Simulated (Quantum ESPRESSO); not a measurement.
# TaCo₃: band-structure run (part 1 of 3)

The run: band-structure run of TaCo₃ (Pm-3m, 4 atoms in the cell). Method and program: Kohn-Sham DFT of a periodic cell, PBEsol, GBRV 1.5 PBEsol, spin-polarised (Quantum ESPRESSO 7.5).

The structure derives from an entry of the Crystallography Open Database.

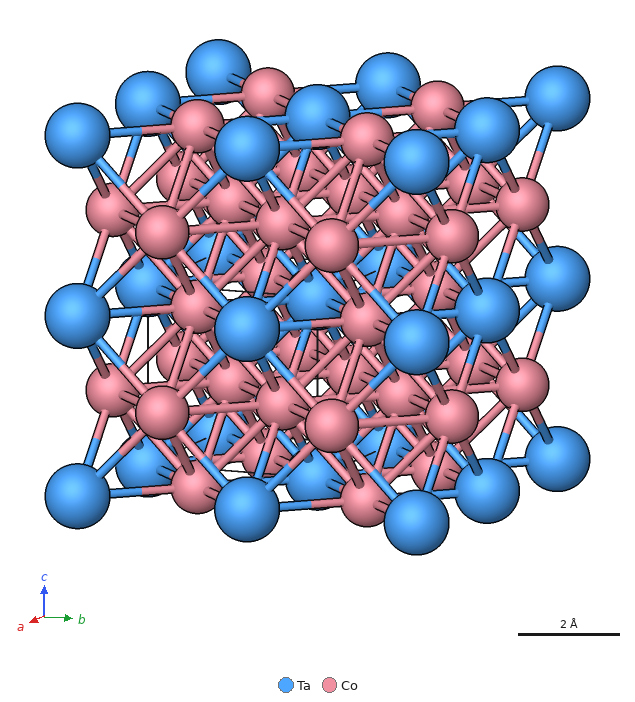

*The structure (ball-and-stick view of the cell of the calculation, repeated 2 × 2 × 2, seen slightly off an axis). An atom can appear more than once, as a periodic image.*

Near neighbours in the periodic cell (some may lie outside the picture): Ta has 12 Co at 2.60 Å; Co has 8 Co at 2.60 Å and 4 Ta at 2.60 Å.

**Summary**

- outcome: converged
- space group (tolerance 0.01 Å): Pm-3m (221)
- electrons treated: 64
- free energy: −14104.1792 eV
- Fermi energy: 18.796 eV
- gap on the k-point mesh: none (metallic)
- net moment of the cell: 1.64 μB
- integrated absolute moment: 2.53 μB
- pressure: −13.97 GPa
- largest force (length of the vector): under 0.001 eV/Å
- hardware: 2 threads of Intel Xeon @ 2.90GHz (Ice Lake), 192 GiB of memory available, shared host
- wall time: 2.6 min (CPU time 5.2 min)
- peak memory: 0.54 GiB

Notes on the run: negative rho. Spin–orbit coupling is left out, which matters for Ta. The cell is under a tension of 14.0 GPa at this level, so it is not at its equilibrium volume.

**Input file**
```
&CONTROL
  calculation = 'scf'
  prefix = 'pwscf'
  outdir = './tmp'
  pseudo_dir = './pseudo'
  tprnfor = .true.
  tstress = .true.
  disk_io = 'low'
/
&SYSTEM
  ibrav = 0
  nat = 4
  ntyp = 2
  ecutwfc = 56
  ecutrho = 448
  nbnd = 46
  occupations = 'smearing'
  smearing = 'fd'
  degauss = 0.00367493
  nspin = 2
  starting_magnetization(1) = 0
  starting_magnetization(2) = 0.1176
/
&ELECTRONS
  conv_thr = 8d-10
  electron_maxstep = 120
  mixing_beta = 0.3
/
ATOMIC_SPECIES
Ta   180.9479 ta_pbesol_v1.uspp.F.UPF
Co    58.9332 co_pbesol_v1.2.uspp.F.UPF
CELL_PARAMETERS angstrom
   3.6700000000    0.0000000000    0.0000000000
   0.0000000000    3.6700000000    0.0000000000
   0.0000000000    0.0000000000    3.6700000000
ATOMIC_POSITIONS crystal
Ta     0.0000000000    0.0000000000    0.0000000000
Co     0.5000000000    0.5000000000    0.0000000000
Co     0.5000000000    0.0000000000    0.5000000000
Co     0.0000000000    0.5000000000    0.5000000000
K_POINTS automatic
7 7 7 0 0 0
```

**File bands.in**
```
&CONTROL
  calculation = 'bands'
  prefix = 'pwscf'
  outdir = './tmp'
  pseudo_dir = './pseudo'
  disk_io = 'low'
  verbosity = 'high'
/
&SYSTEM
  ibrav = 0
  nat = 4
  ntyp = 2
  ecutwfc = 56
  ecutrho = 448
  nbnd = 46
  occupations = 'smearing'
  smearing = 'fd'
  degauss = 0.00367493
  nspin = 2
  starting_magnetization(1) = 0
  starting_magnetization(2) = 0.1176
/
&ELECTRONS
  conv_thr = 1d-08
  electron_maxstep = 120
  mixing_beta = 0.3
  diago_full_acc = .true.
  startingwfc = 'random'
/
ATOMIC_SPECIES
Ta   180.9479 ta_pbesol_v1.uspp.F.UPF
Co    58.9332 co_pbesol_v1.2.uspp.F.UPF
CELL_PARAMETERS angstrom
   3.6700000000    0.0000000000    0.0000000000
   0.0000000000    3.6700000000    0.0000000000
   0.0000000000    0.0000000000    3.6700000000
ATOMIC_POSITIONS crystal
Ta     0.0000000000    0.0000000000    0.0000000000
Co     0.5000000000    0.5000000000    0.0000000000
Co     0.5000000000    0.0000000000    0.5000000000
Co     0.0000000000    0.5000000000    0.5000000000
K_POINTS crystal
60
 0.0000000000  0.0000000000  0.0000000000 1
 0.0000000000  0.0714285714  0.0000000000 1
 0.0000000000  0.1428571429  0.0000000000 1
 0.0000000000  0.2142857143  0.0000000000 1
 0.0000000000  0.2857142857  0.0000000000 1
 0.0000000000  0.3571428571  0.0000000000 1
 0.0000000000  0.4285714286  0.0000000000 1
 0.0000000000  0.5000000000  0.0000000000 1
 0.0714285714  0.5000000000  0.0000000000 1
 0.1428571429  0.5000000000  0.0000000000 1
 0.2142857143  0.5000000000  0.0000000000 1
 0.2857142857  0.5000000000  0.0000000000 1
 0.3571428571  0.5000000000  0.0000000000 1
 0.4285714286  0.5000000000  0.0000000000 1
 0.5000000000  0.5000000000  0.0000000000 1
 0.4545454545  0.4545454545  0.0000000000 1
 0.4090909091  0.4090909091  0.0000000000 1
 0.3636363636  0.3636363636  0.0000000000 1
 0.3181818182  0.3181818182  0.0000000000 1
 0.2727272727  0.2727272727  0.0000000000 1
 0.2272727273  0.2272727273  0.0000000000 1
 0.1818181818  0.1818181818  0.0000000000 1
 0.1363636364  0.1363636364  0.0000000000 1
 0.0909090909  0.0909090909  0.0000000000 1
 0.0454545455  0.0454545455  0.0000000000 1
 0.0000000000  0.0000000000  0.0000000000 1
 0.0357142857  0.0357142857  0.0357142857 1
 0.0714285714  0.0714285714  0.0714285714 1
 0.1071428571  0.1071428571  0.1071428571 1
 0.1428571429  0.1428571429  0.1428571429 1
 0.1785714286  0.1785714286  0.1785714286 1
 0.2142857143  0.2142857143  0.2142857143 1
 0.2500000000  0.2500000000  0.2500000000 1
 0.2857142857  0.2857142857  0.2857142857 1
 0.3214285714  0.3214285714  0.3214285714 1
 0.3571428571  0.3571428571  0.3571428571 1
 0.3928571429  0.3928571429  0.3928571429 1
 0.4285714286  0.4285714286  0.4285714286 1
 0.4642857143  0.4642857143  0.4642857143 1
 0.5000000000  0.5000000000  0.5000000000 1
 0.4545454545  0.5000000000  0.4545454545 1
 0.4090909091  0.5000000000  0.4090909091 1
 0.3636363636  0.5000000000  0.3636363636 1
 0.3181818182  0.5000000000  0.3181818182 1
 0.2727272727  0.5000000000  0.2727272727 1
 0.2272727273  0.5000000000  0.2272727273 1
 0.1818181818  0.5000000000  0.1818181818 1
 0.1363636364  0.5000000000  0.1363636364 1
 0.0909090909  0.5000000000  0.0909090909 1
 0.0454545455  0.5000000000  0.0454545455 1
 0.0000000000  0.5000000000  0.0000000000 1
 0.5000000000  0.5000000000  0.0000000000 1
 0.5000000000  0.5000000000  0.0625000000 1
 0.5000000000  0.5000000000  0.1250000000 1
 0.5000000000  0.5000000000  0.1875000000 1
 0.5000000000  0.5000000000  0.2500000000 1
 0.5000000000  0.5000000000  0.3125000000 1
 0.5000000000  0.5000000000  0.3750000000 1
 0.5000000000  0.5000000000  0.4375000000 1
 0.5000000000  0.5000000000  0.5000000000 1
```

Run as:
```bash
OMP_NUM_THREADS=1 mpirun -n 2 pw.x -nk 2 -in pw.in > pw.out
OMP_NUM_THREADS=1 mpirun -n 2 pw.x -nk 2 -in bands.in > bands.out
```

**Output**
```
This program is part of the open-source Quantum ESPRESSO suite
     for quantum simulation of materials; please cite
         "P. Giannozzi et al., J. Phys.:Condens. Matter 21 395502 (2009);
         "P. Giannozzi et al., J. Phys.:Condens. Matter 29 465901 (2017);
         "P. Giannozzi et al., J. Chem. Phys. 152 154105 (2020);
          URL
     in publications or presentations arising from this work. More details at

     Message from routine setup:
     using ibrav=0 with symmetry is DISCOURAGED, use correct ibrav instead

     K-points division:     npool     =       2
     Subspace diagonalization in iterative solution of the eigenvalue problem:
     a serial algorithm will be used

     G-vector sticks info
     --------------------
     sticks:   dense  smooth     PW     G-vecs:    dense   smooth      PW
     Sum        1725     861    253                53355    18853    3071

     Using Slab Decomposition

     bravais-lattice index     =            0
     lattice parameter (alat)  =       6.9353  a.u.
     unit-cell volume          =     333.5760 (a.u.)^3
     number of atoms/cell      =            4
     number of atomic types    =            2
     number of electrons       =        64.00
     number of Kohn-Sham states=           46
     kinetic-energy cutoff     =      56.0000  Ry
     charge density cutoff     =     448.0000  Ry
     scf convergence threshold =      8.0E-10
     mixing beta               =       0.3000
     number of iterations used =            8  plain     mixing
     Exchange-correlation= SLA  PW   PSX  PSC
                           (   1   4  10   8   0   0   0)

     celldm(1)=   6.935295  celldm(2)=   0.000000  celldm(3)=   0.000000
     celldm(4)=   0.000000  celldm(5)=   0.000000  celldm(6)=   0.000000

     crystal axes: (cart. coord. in units of alat)
               a(1) = (   1.000000   0.000000   0.000000 )
               a(2) = (   0.000000   1.000000   0.000000 )
               a(3) = (   0.000000   0.000000   1.000000 )

     reciprocal axes: (cart. coord. in units 2 pi/alat)
               b(1) = (  1.000000  0.000000  0.000000 )
               b(2) = (  0.000000  1.000000  0.000000 )
               b(3) = (  0.000000  0.000000  1.000000 )

     PseudoPot. # 1 for Ta read from file:
     ta_pbesol_v1.uspp.F.UPF
     Pseudo is Ultrasoft + core correction, Zval = 13.0
     Generated by new atomic code, or converted to UPF format
     Using radial grid of  921 points,  7 beta functions with:
                l(1) =   0
                l(2) =   0
                l(3) =   1
                l(4) =   1
                l(5) =   2
                l(6) =   2
                l(7) =   3
     Q(r) pseudized with  6 coefficients,  rinner =    1.300   1.300   1.300
                                                       1.300   1.300   1.300
                                                       1.300

     PseudoPot. # 2 for Co read from file:
     co_pbesol_v1.2.uspp.F.UPF
     Pseudo is Ultrasoft + core correction, Zval = 17.0
     Generated by new atomic code, or converted to UPF format
     Using radial grid of  863 points,  6 beta functions with:
                l(1) =   0
                l(2) =   0
                l(3) =   1
                l(4) =   1
                l(5) =   2
                l(6) =   2
     Q(r) pseudized with  8 coefficients,  rinner =    1.200   1.200   1.200
                                                       1.200   1.200

     atomic species   valence    mass     pseudopotential
     Ta               13.00   180.94790     Ta( 1.00)
     Co               17.00    58.93320     Co( 1.00)

     Starting magnetic structure
     atomic species   magnetization
     Ta              0.000
     Co              0.118

     48 Sym. Ops., with inversion, found

   Cartesian axes

     site n.     atom                  positions (alat units)
         1        Ta     tau(   1) = (   0.0000000   0.0000000   0.0000000  )
         2        Co     tau(   2) = (   0.5000000   0.5000000   0.0000000  )
         3        Co     tau(   3) = (   0.5000000   0.0000000   0.5000000  )
         4        Co     tau(   4) = (   0.0000000   0.5000000   0.5000000  )

     number of k points=    20  Fermi-Dirac smearing, width (Ry)=  0.0037
                       cart. coord. in units 2pi/alat
        k(    1) = (   0.0000000   0.0000000   0.0000000), wk =   0.0029155
        k(    2) = (   0.0000000   0.0000000   0.1428571), wk =   0.0174927
        k(    3) = (   0.0000000   0.0000000   0.2857143), wk =   0.0174927
        k(    4) = (   0.0000000   0.0000000   0.4285714), wk =   0.0174927
        k(    5) = (   0.0000000   0.1428571   0.1428571), wk =   0.0349854
        k(    6) = (   0.0000000   0.1428571   0.2857143), wk =   0.0699708
        k(    7) = (   0.0000000   0.1428571   0.4285714), wk =   0.0699708
        k(    8) = (   0.0000000   0.2857143   0.2857143), wk =   0.0349854
        k(    9) = (   0.0000000   0.2857143   0.4285714), wk =   0.0699708
        k(   10) = (   0.0000000   0.4285714   0.4285714), wk =   0.0349854
        k(   11) = (   0.1428571   0.1428571   0.1428571), wk =   0.0233236
        k(   12) = (   0.1428571   0.1428571   0.2857143), wk =   0.0699708
        k(   13) = (   0.1428571   0.1428571   0.4285714), wk =   0.0699708
        k(   14) = (   0.1428571   0.2857143   0.2857143), wk =   0.0699708
        k(   15) = (   0.1428571   0.2857143   0.4285714), wk =   0.1399417
        k(   16) = (   0.1428571   0.4285714   0.4285714), wk =   0.0699708
        k(   17) = (   0.2857143   0.2857143   0.2857143), wk =   0.0233236
        k(   18) = (   0.2857143   0.2857143   0.4285714), wk =   0.0699708
        k(   19) = (   0.2857143   0.4285714   0.4285714), wk =   0.0699708
        k(   20) = (   0.4285714   0.4285714   0.4285714), wk =   0.0233236

     Dense  grid:    53355 G-vectors     FFT dimensions: (  48,  48,  48)

     Smooth grid:    18853 G-vectors     FFT dimensions: (  36,  36,  36)

     Check: negative core charge=   -0.000019
     Generating pointlists ...
     new r_m :   0.2917 (alat units)  2.0229 (a.u.) for type    1
     new r_m :   0.2917 (alat units)  2.0229 (a.u.) for type    2

     Initial potential from superposition of free atoms

     starting charge      60.9990, renormalised to      64.0000

     negative rho (up, down):  4.941E-02 4.947E-02
     Starting wfcs are   52 randomized atomic wfcs

     Self-consistent Calculation

     iteration #  1     ecut=    56.00 Ry     beta= 0.30
     Davidson diagonalization with overlap
     ethr =  1.00E-02,  avg # of iterations =  3.5

     negative rho (up, down):  4.924E-02 4.938E-02

     total energy              =   -1026.53830868 Ry
     estimated scf accuracy    <      31.69954431 Ry

     total magnetization       =     2.36 Bohr mag/cell
     absolute magnetization    =     2.68 Bohr mag/cell

     iteration #  2     ecut=    56.00 Ry     beta= 0.30
     Davidson diagonalization with overlap
     ethr =  1.00E-02,  avg # of iterations =  3.1

     negative rho (up, down):  4.855E-02 4.868E-02

     total energy              =   -1034.83437134 Ry
     estimated scf accuracy    <      27.55076815 Ry

     total magnetization       =     0.15 Bohr mag/cell
     absolute magnetization    =     0.50 Bohr mag/cell

     iteration #  3     ecut=    56.00 Ry     beta= 0.30
     Davidson diagonalization with overlap
     ethr =  1.00E-02,  avg # of iterations =  2.0

     negative rho (up, down):  4.855E-02 4.868E-02

     total energy              =   -1036.98276198 Ry
     estimated scf accuracy    <       1.44856786 Ry

     total magnetization       =     1.80 Bohr mag/cell
     absolute magnetization    =     2.72 Bohr mag/cell

     iteration #  4     ecut=    56.00 Ry     beta= 0.30
     Davidson diagonalization with overlap
     ethr =  2.26E-03,  avg # of iterations =  1.0

     negative rho (up, down):  5.042E-02 5.056E-02

     total energy              =   -1036.25286539 Ry
     estimated scf accuracy    <       1.45137011 Ry

     total magnetization       =     1.80 Bohr mag/cell
     absolute magnetization    =     2.71 Bohr mag/cell

     iteration #  5     ecut=    56.00 Ry     beta= 0.30
     Davidson diagonalization with overlap
     ethr =  2.26E-03,  avg # of iterations =  2.1

     negative rho (up, down):  5.004E-02 5.019E-02

     total energy              =   -1036.23068138 Ry
     estimated scf accuracy    <       6.69817061 Ry

     total magnetization       =     2.11 Bohr mag/cell
     absolute magnetization    =     2.90 Bohr mag/cell

     iteration #  6     ecut=    56.00 Ry     beta= 0.30
     Davidson diagonalization with overlap
     ethr =  2.26E-03,  avg # of iterations =  2.0

     negative rho (up, down):  5.023E-02 5.039E-02

     total energy              =   -1036.69172780 Ry
     estimated scf accuracy    <       0.17858898 Ry

     total magnetization       =     1.86 Bohr mag/cell
     absolute magnetization    =     2.90 Bohr mag/cell

     iteration #  7     ecut=    56.00 Ry     beta= 0.30
     Davidson diagonalization with overlap
     ethr =  2.79E-04,  avg # of iterations =  1.9

     negative rho (up, down):  4.975E-02 4.991E-02

     total energy              =   -1036.64796090 Ry
     estimated scf accuracy    <       1.01665882 Ry

     total magnetization       =     1.74 Bohr mag/cell
     absolute magnetization    =     2.79 Bohr mag/cell
```
